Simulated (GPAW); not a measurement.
# What local fields do to MgS

Niningerite (MgS), space group Fm3̄m (No. 225), with a = 5.203 Å. The response was computed with PBE in GPAW, in the random-phase approximation with local fields, on a mesh of 12 × 12 × 12 k-points, with Lorentzian lines of 0.30 eV full width, widened afterwards by a Gaussian of 0.42 eV to dampen the ripples of the k-mesh.

The dashed curve comes from the same bands and matrix elements, but takes the inner field as uniform.

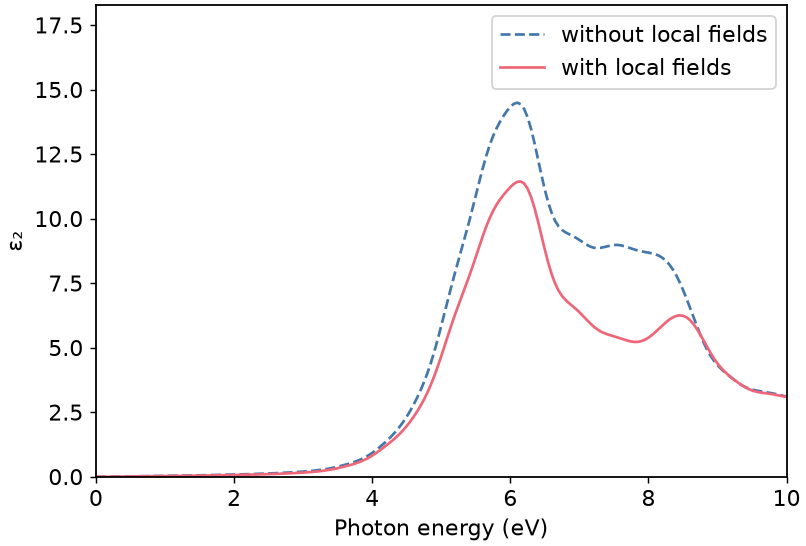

Local fields take the electrons' dielectric constant ε∞ from 5.86 to 5.02, a change of −14.2 %. Over the range shown they shrink the area under ε₂ by 22 %. The tallest peak of ε₂ stays near 6.2 eV while its height goes from 14.5 to 11.4.

Weak waves in the curves can still stem from the k-mesh. The attraction between electron and hole is left out; it would move strength to lower energies. The smallest gap of all, 2.79 eV on the mesh, is indirect; the weak absorption that sets in there needs phonons and is missing here. PBE as a rule gives too small gaps, so direct absorption probably starts at a higher energy in the real crystal.

Wall times in the study that this comes from, which may hold more runs than are used here (GPAW, PBE, MgS, 2 atoms, cutoff 500 eV), all on 1 thread of Arm Neoverse V1, shared host:

| run | k-mesh | local-field cutoff | wall time |
| --- | --- | --- | --- |
| SCF | 7×7×7 | – | 5.4 s |
| states at fixed density | 12×12×12 | – | 61 s |
| dielectric function | 12×12×12 | 60 eV | 8.1 s |

Each time is that of one step. Some steps read the files of earlier runs, which need not all be listed here.
